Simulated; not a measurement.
## Energy of BN along a shift of atoms along one path

System: BN (Cm, 2 atoms in the cell).
Method: DFT PBE+D3(BJ), scalar-relativistic, plane waves, PAW, PAW set soft_1, no spin polarisation.

The 5 runs differ only in the geometry, by a shift of atoms along one path in a fixed cell. The shift s is measured from run 3: B1 moves along the Cartesian direction (0.00, 0.00, −1.00), and N2 with it in fixed proportion. The structure derives from a Materials Project entry.

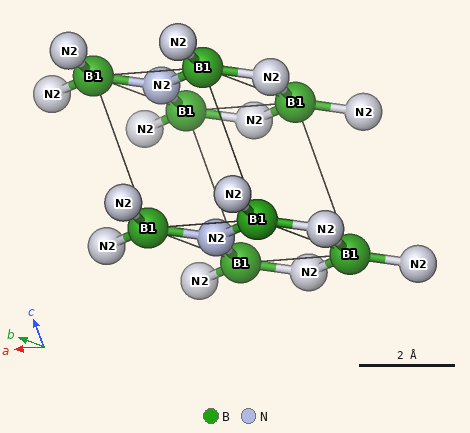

Figure 1. The structure of run 3 (ball-and-stick view of the reduced cell, seen at an oblique angle; neighbours outside the cell are drawn fainter; atoms are numbered from 1 in the order of the input).

## Input of run 3
```yaml
crystal:
  lattice:
    - [1.2528150304, 0.723313095, 3.2955578494]
    - [-1.2528150304, 0.723313095, 3.2955578494]
    - [0.0, -1.4466261901, 3.2955578494]
  atoms:
    - { symbol: B, position: [0.9904780481, 1.0043033197, 1.0043033197] }
    - { symbol: "N", position: [0.3398512708, 0.3291815209, 0.3291815209] }
basis:
  ecutwfc: 520.0
kpoints:
  mp_grid: { grid: [12, 12, 12] }
hamiltonian:
  xc: pbe
  pseudopotentials: { kind: paw, paw: { folder: soft_1 } }
  dispersion: d3bj
scf:
  occupations: { method: gaussian, width: 0.05 }
output:
  forces: true
  stress: true
  eigenvalues: true
```

Command:
```bash
dft run input.yaml --threads 1 --pin off --max-ram 2048MiB --backend cpu --events-out ev --progress --plain --runs-dir out
```

Lattice vectors (Å) and fractional positions of run 3:
```
   1.252815    0.723313    3.295558
  -1.252815    0.723313    3.295558
   0.000000   -1.446626    3.295558
B   0.990478  1.004303  1.004303
N   0.339851  0.329182  0.329182
```

Run 4 differs from it as follows:
```diff
-    - { symbol: B, position: [0.9904780481, 1.0043033197, 1.0043033197] }
-    - { symbol: "N", position: [0.3398512708, 0.3291815209, 0.3291815209] }
+    - { symbol: B, position: [0.9863310516, 1.0001563232, 1.0001563232] }
+    - { symbol: "N", position: [0.3430517442, 0.3323819944, 0.3323819944] }
```

## Results, with one run withheld

```tsv
run	shift s of B1 (Å)	free energy per atom, from the lowest run given (meV)	pressure (GPa)	gap on the mesh (eV)	force along the path (eV/Å)
1	−0.0820	65.66	−1.14	4.04	3.206
2	−0.0410	16.40	0.04	4.02	1.601
3	0.0000	0.00	0.48	3.96	−0.001
4	0.0410	?	?	?	?
5	0.1230	149.73	−2.62	3.51	−4.909
```

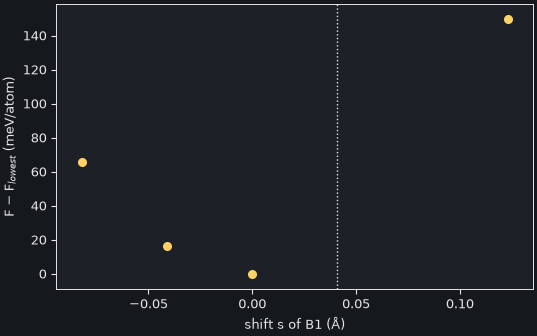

Figure 2. Free energy per atom of the runs given; the dotted line marks run 4.

Fit the runs given and predict run 4.

A quadratic polynomial in the coordinate, fitted to the 4 runs given, misses them by at most 0.07 meV per atom. With x = s − 0.0000, it reads F = 0.048895 + 6.456 x + 9840.8 x² (meV per atom). At run 4 it gives 16.86 meV per atom, and the run itself gives 16.50. The slope of the fit gives a force −dF/ds of −1.627 eV/Å along the path (summed over the atoms that move), and the printed forces give −1.611 eV/Å. The fit has its minimum at s = −0.0003 Å. The gap on the mesh goes, without turning, from 4.04 eV in run 1 to 3.51 eV in run 5; run 4 has 3.84 eV. These are gaps of this functional on this mesh, which can miss the band edges; they aren't the measured gap.

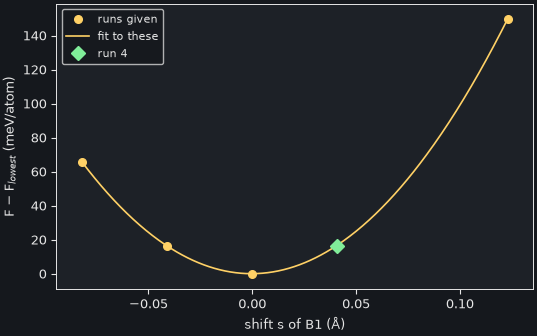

Figure 3. The fit and the withheld run.

## Output, shortened to warnings, some set-up lines, iterations and results (run 4)
```
Basis set: ecut = 520 eV, 499 PW (Γ), FFT grids on a1−a3, a2−a3, a3, exchange–correlation on 40×40×54 points (8 copies of the dense FFT grid, shifted against one another)
Symmetry: 2 space group operations
k-points: 476 of 1728 (time reversal used)
Initial density: superposition of atomic densities (chi_scale 0.1, normalization cell, long waves kept (reshape's long-wave potential 0.01 eV rms))
[...]
SCF iter   1: F=—  HF=-543.962866 eV  |F-HF|=—  |Δ(HF+E_count)|=         —  Δρ=1.46e-1  dr2=3.79e0  ethr=3.10e-3  ⟨swp⟩=4.1  Hψ=25710  notcnv=0
SCF iter   2: F=—  HF=-542.769398 eV  |F-HF|=—  |Δ(HF+E_count)|=    1.19e0  Δρ=7.08e-2  dr2=4.92e-1  ethr=3.10e-3  ⟨swp⟩=3.0  Hψ=12906  notcnv=0
SCF iter   3: F=—  HF=-542.644216 eV  |F-HF|=—  |Δ(HF+E_count)|=   1.25e-1  Δρ=2.36e-2  dr2=5.80e-2  ethr=3.10e-3  ⟨swp⟩=2.3  Hψ=8541  notcnv=0  defer=1
SCF iter   4: F=—  HF=-542.637168 eV  |F-HF|=—  |Δ(HF+E_count)|=   7.05e-3  Δρ=8.36e-3  dr2=7.00e-3  ethr=7.25e-4  ⟨swp⟩=2.0  Hψ=7042  notcnv=0
SCF iter   5: F=—  HF=-542.636913 eV  |F-HF|=—  |Δ(HF+E_count)|=   2.55e-4  Δρ=1.27e-3  dr2=1.52e-4  ethr=8.74e-5  ⟨swp⟩=2.8  Hψ=7207  notcnv=0
SCF iter   6: F=—  HF=-542.636944 eV  |F-HF|=—  |Δ(HF+E_count)|=   3.10e-5  Δρ=1.35e-4  dr2=1.67e-6  ethr=1.90e-6  ⟨swp⟩=2.0  Hψ=5695  notcnv=0
SCF iter   7: F=—  HF=-542.636942 eV  |F-HF|=—  |Δ(HF+E_count)|=   1.59e-6  Δρ=1.23e-5  dr2=2.50e-8  ethr=1.25e-9  ⟨swp⟩=6.6  Hψ=21366  notcnv=0
SCF iter   8: F=-542.636942 eV  HF=-542.636942 eV  |F-HF|=1.06e-10  |Δ(HF+E_count)|=   5.29e-9  Δρ=2.51e-6  dr2=6.64e-10  ethr=3.13e-10  ⟨swp⟩=2.2  Hψ=13076  notcnv=0
SCF 1 converged in 8 iterations: F = -542.636942 eV  dr2 = 6.64e-10
SCF converged after 8 iterations
Free energy (F): -542.636942 eV
Harris-Foulkes:  -542.636942 eV  (|F-HF|=1.06e-10)
Internal energy: -542.636942 eV  (E = F + TS)
E sigma→0 (E₀):  -542.636942 eV
Fermi energy:    6.712203 eV
--- Per-component energies (eV) ---
  E_band       = -18.347238
  E_kinetic    = 181.248821
  E_local      = -325.119266  (includes V_loc(G=0)·N_el)
  E_nonlocal   = 43.174742
  E_hartree    = 109.772082
  E_xc         = -91.958038
  E_vxc        = -113.418017  (∫ρ·V_xc dr)
  E_paw        = -207.027873  (= ΣΔE_a)
  E_vpaw       = -23.777850  (= ΣTr[D̂ρ^β])
  E_aug_tail   = -0.000027  (compensation charges beyond the density's cutoff)
  E_ewald      = -252.442674
  E_disp       = -0.284709  (pairwise vdW)
  E_smearing   = -0.000000  (= −TS)
  E_closure    = -0.000000  (closes the sum)
  Σ components = -542.636942   (vs F -542.636942, Δ=0.00e0)
--- Forces (eV/Å), atoms counted from 1 ---
  atom   1  B      1.32139017     0.76290497     0.90953336
  atom   2  N     -1.32139300    -0.76290660    -0.90954242
  max |Σ_I F_I| component: 9.05e-6 eV/Å
--- Stress (GPa, compression-positive) ---
        2.472726       3.497532      -0.856077
        3.497532      -1.565876      -0.494256
       -0.856073      -0.494254      -0.436373
  P = ⅓ Tr σ = 0.1568 GPa (1.568 kbar)
```

Run times: 5 timed runs behind this (PBE+D3(BJ) single point; inputs of 2 atoms) took 7.5 to 7.7 s of wall time each (median 7.6 s), on one thread of Intel Xeon Platinum 8488C (Sapphire Rapids). The hosts were shared, and the program was a development build.
